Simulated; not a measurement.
## YCo3B2: which magnetic order is lowest

Wanted: the moments of YCo3B2 and the energy of each order that was tried.

Method: PBE; plane-wave spin-polarised DFT, collinear, default PAW files, self-consistent single point.

### Step 1. Starting point

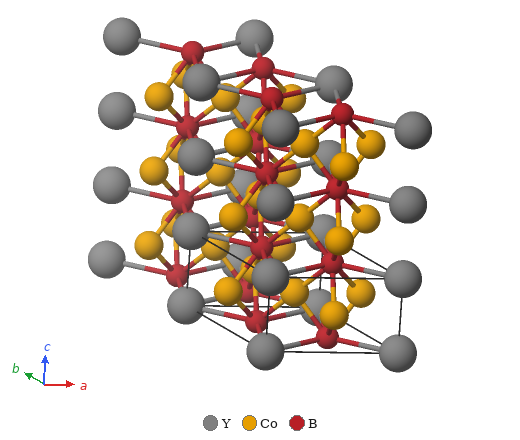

Start, viewed slightly off an axis; yttrium grey, cobalt orange, boron red. 1×2×3 cells are drawn. Some periodic images of atoms are drawn too.

### Step 2. Order 1, typed as ferro +++

The density is converged from the given moments; the state reached depends on that start.

All moments start parallel, the simplest order.

Contents of input.yaml:

```yaml
crystal:
  lattice:
    - [5.033, 0.0, 0.0]
    - [-2.5165, 4.3587058572, 0.0]
    - [0.0, 0.0, 3.038]
  atoms:
    - { symbol: "Y", position: [0.0, 0.0, 0.0] }
    - { symbol: Co, position: [0.5, 0.0, 0.5], spin: 2.0 }
    - { symbol: Co, position: [0.5, 0.5, 0.5], spin: 2.0 }
    - { symbol: Co, position: [0.0, 0.5, 0.5], spin: 2.0 }
    - { symbol: B, position: [0.3333333333, 0.6666666667, 0.0] }
    - { symbol: B, position: [0.6666666667, 0.3333333333, 0.0] }
magnetization:
  spin_polarized: true
kpoints:
  mp_grid: { grid: [8, 8, 11] }
hamiltonian:
  xc: pbe
scf:
  occupations: { method: fermi_dirac, width: 0.15 }
checkpoint:
  write: ground.run
  compress: false
  write_wavefunctions: false
  write_every: 100000
```

On the command line:

```console
$ dft run input.yaml --threads 8 --pin off --max-ram 15360MiB --backend cpu --events-out ev --progress --plain --runs-dir out
```

Numbers of over 12 decimals in the logs are rounded to 6 here.

The program printed:

```text
band count auto-derived: 46 (N_el = 68.0; filled up to band 34; 45 by the electrons, moments and atoms)
Engine: dft, aarch64-unknown-linux-gnu
Pseudopotentials: kind: paw
Pseudopotential: Y, paw, valence charge 11, recommended cutoff 420 eV (normal), Y.paw
Pseudopotential: Co, paw, valence charge 17, recommended cutoff 420 eV (normal), Co.paw
Pseudopotential: B, paw, valence charge 3, recommended cutoff 420 eV (normal), B.paw
Functional definition: PBE
  parameter kappa = 0.804
  parameter beta = 0.066725
  exchange = pbe_x(kappa = kappa, mu = beta*pi^2/3)
  correlation = pbe_c(beta = beta)
Crystal: 6 atoms, lattice volume = 66.646 Å³
Basis set: ecut = 420 eV, 1301 PW (Γ)
Bands: 46, of which v1, the nominal top of the filled ones, is band 34 counted from 1 (33 counted from 0)
Symmetry: 24 space group operations
Space group: P6/mmm (ITA 191), of the structure as read, at distance tolerance 4.1e-5 Å
Magnetic group: BNS 191.233 (UNI 1463), of the structure as read, at distance tolerance 4.1e-5 Å
k-points: 60 of 704
Non-local potential: Y, projectors of the file, l = 0: 3, l = 1: 2, l = 2: 2, l = 3: 1
Non-local potential: Co, projectors of the file, l = 0: 3, l = 1: 2, l = 2: 3, l = 3: 1
Non-local potential: B, projectors of the file, l = 0: 2, l = 1: 2, l = 2: 1
PAW form: soft (Blöchl's): semilocal exchange-correlation on the pseudo side does not see the compensation charge
PAW one-centre angular grid: Y, 590 points (default); XC on 64 Gauss nodes
PAW one-centre angular grid: Co, 590 points (default); XC on 64 Gauss nodes
PAW one-centre angular grid: B, 110 points (default); XC on 64 Gauss nodes
Initial density: superposition of atomic densities (chi_scale 0.1, normalization cell, long waves kept (reshape's long-wave potential 0.00 eV rms))
Starting moments: Σ|m| = 6 μB on 3 of 6 sites
Initial wavefunctions: pseudopotential atomic-orbital guess
Functional: x = pbe(κ = 0.804, μ = 0.219515), c = pbe(β = 0.066725)
SCF iter   1: F=—  HF=-19547.598561 eV  |F-HF|=—  |Δ(HF+E_count)|=         —  Δρ=2.41e-1 (↑2.41e-1 ↓4.24e-2)  dr2=2.97e1  dr2_m=8.52e0  M=1.830 μB ∫|m|=2.414 μB  β_m=0.30  ethr=3.10e-3  ⟨swp⟩=5.6  Hψ=18372  notcnv=0  defer=12
Mixer restart at iter 1: flushing history
preconditioner: auto → Kerker (q_TF=auto, 2.737 Å⁻¹)  [metal: Δε(μ)=0.004 eV  Ē_g=9.915 eV  σ=0.150 eV  W_gap=0.01  n_scr=26 (ndim 8)  ℏωp=29.5 eV  f_vac=0.000  D(μ)=5.05/eV (n_scr^D=56)]
spin=Collinear: Kerker preconditioning applied to the charge; magnetization (m = ρ↑ − ρ↓) channel mixes plain (no charge-response kernel on spin).
SCF iter   2: F=—  HF=-19538.360381 eV  |F-HF|=—  |Δ(HF+E_count)|=    9.24e0  Δρ=9.94e-2 (↑9.94e-2 ↓8.75e-2)  dr2=7.08e-1  dr2_m=5.14e0  M=1.531 μB ∫|m|=2.123 μB  β_m=0.38  ethr=3.10e-3  ⟨swp⟩=3.0  Hψ=12506  notcnv=0  defer=123
SCF iter   3: F=—  HF=-19539.617697 eV  |F-HF|=—  |Δ(HF+E_count)|=    1.26e0  Δρ=7.80e-2 (↑5.99e-2 ↓7.80e-2)  dr2=2.26e-1  dr2_m=2.84e0  M=1.074 μB ∫|m|=1.589 μB  β_m=0.38  ethr=1.04e-3  ⟨swp⟩=2.0  Hψ=9640  notcnv=0  defer=155
SCF iter   4: F=—  HF=-19541.565349 eV  |F-HF|=—  |Δ(HF+E_count)|=    1.95e0  Δρ=5.93e-2 (↑1.86e-2 ↓5.93e-2)  dr2=1.09e0  dr2_m=8.96e-1  M=0.531 μB ∫|m|=0.873 μB  β_m=0.70  ethr=3.32e-4  ⟨swp⟩=2.0  Hψ=10883  notcnv=0  defer=156
SCF iter   5: F=—  HF=-19541.822132 eV  |F-HF|=—  |Δ(HF+E_count)|=   2.57e-1  Δρ=2.25e-2 (↑1.68e-2 ↓2.25e-2)  dr2=5.00e-1  dr2_m=6.91e-3  M=0.010 μB ∫|m|=0.043 μB  β_m=0.85  ethr=3.32e-4  ⟨swp⟩=2.8  Hψ=11891  notcnv=0  defer=176
SCF iter   6: F=—  HF=-19542.018593 eV  |F-HF|=—  |Δ(HF+E_count)|=   1.96e-1  Δρ=7.30e-3 (↑7.30e-3 ↓3.48e-3)  dr2=4.02e-2  dr2_m=2.92e-3  M=0.056 μB ∫|m|=0.111 μB  β_m=0.92  ethr=3.32e-4  ⟨swp⟩=2.0  Hψ=11817  notcnv=0  defer=177
SCF iter   7: F=—  HF=-19542.032923 eV  |F-HF|=—  |Δ(HF+E_count)|=   1.43e-2  Δρ=2.98e-3 (↑2.98e-3 ↓1.28e-3)  dr2=8.94e-3  dr2_m=5.53e-4  M=0.032 μB ∫|m|=0.060 μB  β_m=0.96  ethr=5.91e-5  ⟨swp⟩=2.1  Hψ=7260  notcnv=0  defer=177
SCF iter   8: F=—  HF=-19542.033721 eV  |F-HF|=—  |Δ(HF+E_count)|=   7.98e-4  Δρ=1.23e-3 (↑1.23e-3 ↓6.64e-4)  dr2=2.02e-3  dr2_m=6.25e-5  M=0.016 μB ∫|m|=0.029 μB  β_m=0.98  ethr=1.31e-5  ⟨swp⟩=1.5  Hψ=6047  notcnv=0  defer=177
SCF iter   9: F=—  HF=-19542.033699 eV  |F-HF|=—  |Δ(HF+E_count)|=   2.18e-5  Δρ=1.54e-4 (↑1.45e-4 ↓1.54e-4)  dr2=1.31e-6  dr2_m=1.31e-5  M=0.004 μB ∫|m|=0.007 μB  β_m=0.99  ethr=2.97e-6  ⟨swp⟩=2.2  Hψ=7316  notcnv=0  defer=177
SCF iter  10: F=—  HF=-19542.033703 eV  |F-HF|=—  |Δ(HF+E_count)|=   3.79e-6  Δρ=3.38e-5 (↑1.39e-5 ↓3.38e-5)  dr2=8.51e-7  dr2_m=1.17e-7  M=0.000 μB ∫|m|=0.001 μB  β_m=1.00  ethr=1.93e-9  ⟨swp⟩=2.7  Hψ=10318  notcnv=0  defer=177
SCF iter  11: F=—  HF=-19542.033703 eV  |F-HF|=—  |Δ(HF+E_count)|=   1.58e-7  Δρ=1.46e-5 (↑7.78e-6 ↓1.46e-5)  dr2=2.04e-7  dr2_m=8.98e-9  M=0.000 μB ∫|m|=0.000 μB  β_m=0.86  ethr=1.25e-9  ⟨swp⟩=1.6  Hψ=6348  notcnv=0  defer=177
SCF iter  12: F=—  HF=-19542.033703 eV  |F-HF|=—  |Δ(HF+E_count)|=   5.01e-8  Δρ=7.36e-6 (↑7.36e-6 ↓6.82e-6)  dr2=1.02e-7  dr2_m=8.64e-11  M=0.000 μB ∫|m|=0.000 μB  β_m=0.85  ethr=3.00e-10  ⟨swp⟩=2.5  Hψ=10220  notcnv=0  defer=177
SCF iter  13: F=—  HF=-19542.033703 eV  |F-HF|=—  |Δ(HF+E_count)|=   2.81e-9  Δρ=2.36e-6 (↑6.83e-7 ↓2.36e-6)  dr2=3.99e-9  dr2_m=6.70e-10  M=-0.000 μB ∫|m|=0.000 μB  β_m=0.92  ethr=1.50e-10  ⟨swp⟩=2.0  Hψ=6497  notcnv=0  defer=177
SCF iter  14: F=-19542.033703 eV  HF=-19542.033703 eV  |F-HF|=1.38e-10  |Δ(HF+E_count)|=  3.60e-10  Δρ=3.35e-7 (↑1.65e-7 ↓3.35e-7)  dr2=1.72e-10  dr2_m=1.06e-11  M=-0.000 μB ∫|m|=0.000 μB  ethr=5.87e-12  ⟨swp⟩=1.0  Hψ=13452  notcnv=0
SCF 1 converged in 14 iterations: F = -19542.033703 eV  dr2 = 1.72e-10
  greatest PAW one-centre occupation: 1.000 electrons in one spin orbital (limit 2), on the Co atom at site 3 (counted from 0), in its partial waves of l = 0
WARN: the starting moments were not kept: the SCF closed with an absolute magnetisation of 1.7e-5 μB, where they sum to 6 μB in size (3 sites). That is at most 0.1 of that sum. Measured as dr2_m measures the in/out step, that magnetisation stands 1.8e-10 eV from none, at or under the dr2_threshold of 1.0e-7 eV: it is no larger than a step whose dr2_m would equal this threshold. The system may hold no moment; this SCF [...]
SCF converged after 14 iterations
Magnetization: -0.0000 μB (34.0000 up, 34.0000 down)
Absolute magnetization: 0.0000 μB (∫|ρ↑−ρ↓|, with the PAW one-centre terms)
Spin contamination: 0.0000 ħ² per cell (⟨S²⟩ above its minimum at these occupations)
Per-site moments (μB) at R_I (Å): [(9.267313835306552e-7, 1.198644), (-4.604213780769991e-6, 0.867063), (-4.604213780069962e-6, 0.867063), (-4.604213780202954e-6, 0.867063), (3.1078090275679395e-7, 0.867063), (3.107809026651447e-7, 0.867063)]
Free energy (F): -19542.033703 eV
Harris-Foulkes:  -19542.033703 eV  (|F-HF|=1.38e-10)
Internal energy: -19541.752449 eV  (E = F + TS)
E sigma→0 (E₀):  -19541.893076 eV
Entropy (-TS):   -0.281254 eV (-46.876 meV/atom)
Fermi energy:    15.885384 eV
--- Per-component energies (eV) ---
  E_band       = -849.365565
  E_kinetic    = 1771.423208
  E_local      = -10834.606833  (includes V_loc(G=0)·N_el)
  E_nonlocal   = 1429.848993
  E_hartree    = 4601.431543
  E_xc         = -718.976082
  E_vxc        = -896.967029  (∫ρ·V_xc dr)
  E_paw        = -7525.765506  (= ΣΔE_a)
  E_vpaw       = -1521.928542  (= ΣTr[D̂ρ^β])
  E_aug_tail   = 0.000202  (compensation charges beyond the density's cutoff)
  E_ewald      = -8265.107974
  E_smearing   = -0.281254  (= −TS)
  E_closure    = -0.000000  (closes the sum)
  Σ components = -19542.033703   (vs F -19542.033703, Δ=0.00e0)
```

Elapsed: 6.6 s, on 8 threads of Arm Neoverse V1, shared host; peak memory 0.67 GiB; 43 s of CPU time.

The column dr2 measures how far the density is from self-consistency, as an energy; F and HF (Harris–Foulkes) agree once it is small.

The site moment vanishes on all atoms.

The run ends non-magnetic by the rule used here (no moment over 0.15 μB; the largest is 0.000).

[end of part 1 of 2]

[Logs and program files are shortened in this print: banners, set-up blocks, solver, clock and traceback lines can be left out without a mark of their own.]

[Logs are printed without paths, hosts, clocks, repeated set-up lines and the standing remarks that a program may print on its own settings, such as how far it seeks lower states.]

[Hosts, paths, dates, database ids (printed as entryN), source tags and the programs' standing remarks are cut or masked in the printed files.]

[Where a cell is said to come from a database of computed structures, the database is the Materials Project.]
